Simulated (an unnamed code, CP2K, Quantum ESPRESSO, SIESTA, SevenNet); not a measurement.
# Structure and levels of amorphous ZrO2 at 5.36 g/cm³ (84 atoms) across programs

Aim: relax amorphous ZrO2 at 5.36 g/cm³ (84 atoms), then compare forces, pressure and levels from several programs at that geometry.

All numbers are calculated, not measured.

## Step 1: The cell

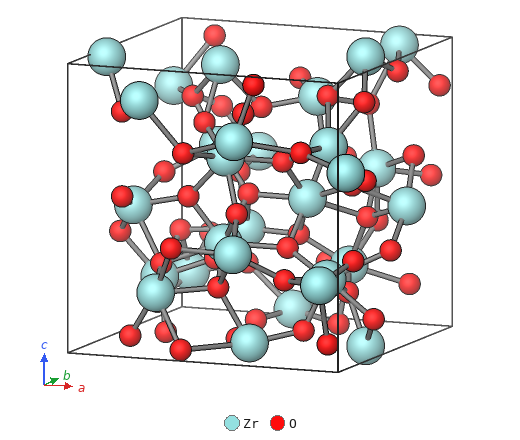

The cell (zirconium light teal, oxygen red). Some periodic images of atoms are drawn too.

The cell holds 84 atoms (28 Zr and 56 O), with edges of 10.23, 10.23 and 10.23 Å. Recipe: 84 atoms (28 Zr, 56 O) placed at random at 5.36 g/cm³, melted at 5000 K for 10 ps at fixed volume with the Morse and Coulomb pair potential with partial charges (Pedone, Malavasi, Menziani, Cormack and Segre, J. Phys. Chem. B 110, 11780 (2006)). Quenched from 5000 K to 300 K at 50 K/ps and fixed volume, held 5 ps, then minimised at fixed cell. Then the atoms were relaxed with SevenNet l3i5 in the fixed cell. Then the atoms were relaxed with CP2K double zeta, PBE.

## Step 2: The relaxation

CP2K double zeta (DZVP-MOLOPT-SR, GTH-PBE potentials, 480 Ry; k-points Γ) took 19 geometry steps and reached its thresholds. It started from the geometry that SevenNet l3i5 had relaxed.

```csv
,before,after
energy (meV/atom),0,-4.3
Zr-O bonds under 2.83 Å,181 at 2.168 Å,181 at 2.166 Å
```

Atoms moved by 0.04 Å r.m.s. and 0.08 Å at most, with the common shift taken off.

## Step 3: Structure of the relaxed cell

Density 5.36 g/cm³, 12.73 Å³ an atom.

Pair distribution functions g(r), in bins of 0.2 Å:

```
r (Å)  total   O-O  O-Zr  Zr-Zr
 1.90   0.31  0.00  0.70   0.00
 2.10   3.14  0.00  7.06   0.00
 2.30   0.97  0.00  2.18   0.00
 2.50   0.81  1.28  0.54   0.00
 2.70   1.23  2.63  0.11   0.00
 2.90   0.85  1.81  0.09   0.00
 3.10   0.93  1.83  0.23   0.11
 3.30   0.85  1.00  0.25   2.64
 3.50   1.02  0.84  0.68   3.12
 3.70   0.91  0.65  0.89   2.00
 3.90   1.04  0.78  1.05   2.08
 4.10   1.14  1.04  1.17   1.44
 4.30   0.92  0.77  1.19   0.46
 4.50   0.97  0.52  1.58   0.37
 4.70   0.99  0.75  1.44   0.15
 4.90   1.03  1.01  1.17   0.50
```

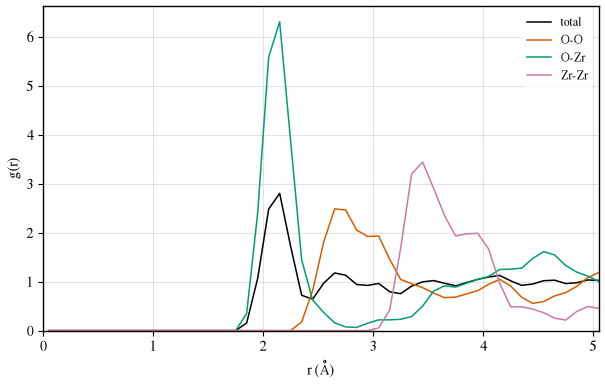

Pair distribution functions, lightly smoothed.

Bonds by pair of elements; cutoffs follow the first minimum of g(r), held within bounds set by covalent radii, and pairs that aren't listed don't count as bonded:

```csv
pair A-B,cutoff (Å),bonds,mean length (Å),spread (Å),shortest (Å),B about A,A about B
O-Zr,2.83,181,2.17,0.137,1.94,3.23,6.46
```

How many atoms have how many bonded neighbours:

| element | mean | 2 | 3 | 4 | 5 | 6 | 7 |
| --- | --- | --- | --- | --- | --- | --- | --- |
| O | 3.23 | 2 | 39 | 15 | 0 | 0 | 0 |
| Zr | 6.46 | 0 | 0 | 0 | 1 | 13 | 14 |

Bond angles (no mean is given where the spread exceeds 20°):

```
  angle  count  mean (°)  spread (°)
 O-Zr-O    499         -           -
Zr-O-Zr    209       114        16.2
```

Bond length by coordination (bonds to H left out):

| element | coordination | atoms | mean bond length (Å) |
| --- | --- | --- | --- |
| O | 2 | 2 | 1.98 |
| O | 3 | 39 | 2.13 |
| O | 4 | 15 | 2.24 |
| Zr | 5 | 1 | 2.07 |
| Zr | 6 | 13 | 2.14 |
| Zr | 7 | 14 | 2.19 |

For some of the pairs, g(r) has its first main peak near 2.7 Å (O-O), 2.1 Å (O-Zr) and 3.4 Å (Zr-Zr). With the cutoffs above, 70 % of O atoms have 3 and 50 % of Zr atoms have 7 bonded neighbours. Bonds at O atoms with 3 neighbours average 2.13 Å, against 2.24 Å at those with 4.

## Step 4: The plane-wave reference

Quantum ESPRESSO 7.5: Kohn-Sham DFT, PBE, SSSP efficiency 1.3.0 pseudopotentials, plane waves. Its input for the relaxed cell:

```
&control
  calculation = 'scf'
  pseudo_dir = './pseudo'
  outdir = './tmp'
  disk_io = 'none'
  tprnfor = .true.
  tstress = .true.
/
&system
  ibrav = 0
  nat = 84
  ntyp = 2
  ecutwfc = 60
  ecutrho = 480
  nosym = .true.
  occupations = 'smearing'
  smearing = 'fd'
  degauss = 0.003675
/
&electrons
  conv_thr = 4.2e-07
  electron_maxstep = 100
  mixing_beta = 0.4
  mixing_mode = 'plain'
  diagonalization = 'david'
/
ATOMIC_SPECIES
Zr 91.224 Zr.upf
O 15.999 O.upf
CELL_PARAMETERS angstrom
10.22710 0.00000 0.00000
0.00000 10.22710 0.00000
0.00000 0.00000 10.22710
ATOMIC_POSITIONS crystal
Zr 0.58630 0.05693 0.36963
Zr 0.47272 0.85235 0.04763
Zr 0.87295 0.54257 0.99668
[... 79 atom lines left out ...]
O 0.47481 0.19290 0.22815
O 0.39904 0.04516 0.03020
K_POINTS gamma
```

Elapsed: 4.1 min, on 4 MPI ranks of Arm Neoverse V1, shared host; peak memory 3.5 GiB.

## Step 5: Side by side

CPU times are from a shared host and are rough.

```
                level                    basis or training data  k-points  own r.m.s. force (meV/Å)  difference from the reference (meV/Å)  pressure (GPa)  Kohn-Sham gap (eV)  CPU time  memory (GiB)
              QE, PBE   plane waves, SSSP efficiency, 60/480 Ry         Γ                        68                                      -            0.16                3.38    16 min           3.5
CP2K triple zeta, PBE     TZV2P-UZH, GTH-PBE potentials, 600 Ry         Γ                        78                                     49            2.41                3.44         -             -
       SIESTA DZP, PBE  DZP orbitals, shift 0.01 Ry, mesh 400 Ry         Γ                       174                                    167            2.94                3.17         -             -
         SevenNet l3i5        trained on PBE(+U) plane-wave data         -                       159                                    149            4.95                   -         -             -
```

The gap is the spacing of the highest filled and lowest empty Kohn-Sham level on the mesh; a dash marks partly filled levels, a spacing under 0.15 eV or a method without such levels.

## Step 6: What came out

Relaxation in the fixed cell lowers the energy by 4 meV/atom at its own level and moves atoms by up to 0.08 Å. The reference finds an r.m.s. force of 68 meV/Å there and a pressure of 0.16 GPa, at a geometry that CP2K double zeta made. Forces differ from the reference's by 49 meV/Å (CP2K triple zeta, PBE), 149 meV/Å (SevenNet l3i5) and 167 meV/Å (SIESTA DZP, PBE).

CP2K double zeta is at its own minimum here, so the reference's force is itself a measure of how the two differ. Pressures lie +4.8 GPa (SevenNet l3i5), +2.3 GPa (CP2K triple zeta, PBE) and +2.8 GPa (SIESTA DZP, PBE) from the reference's. The highest filled and lowest empty levels lie 3.38 eV apart in the reference, against 3.44 eV in CP2K triple zeta, PBE and 3.17 eV in SIESTA DZP, PBE. With the cutoffs above, 70 % of O atoms have 3 and 50 % of Zr atoms have 7 bonded neighbours.

**Limits.** The density was set by the recipe and held. One sample of a disordered cell; defect or tail levels can set the gap. Gaps are read on the mesh, which holds the band edges only if they fold onto it, and semilocal functionals tend to put them under measured ones. The quench rate of 50 K/ps is many orders above laboratory rates, so the cell is likely richer in defects and strain than a real sample. The reference samples only Γ, in a cell whose shortest periodic width is 10 Å. The plane-wave runs aren't exact: their cutoffs and mesh weren't converged further here. SIESTA's automatically made basis is far from complete, and its potentials were converted by us (checked for H, C, O, Si, Ge and Ca alone). Where levels are smeared, the DFT runs use Fermi–Dirac occupations at 580 K (0.05 eV), and energies are free energies.

[Logs are printed without paths, hosts, clocks, repeated set-up lines and the standing remarks that a program may print on its own settings, such as how far it seeks lower states.]

[Hosts, paths, dates, database ids (printed as entryN), source tags and the programs' standing remarks are cut or masked in the printed files.]
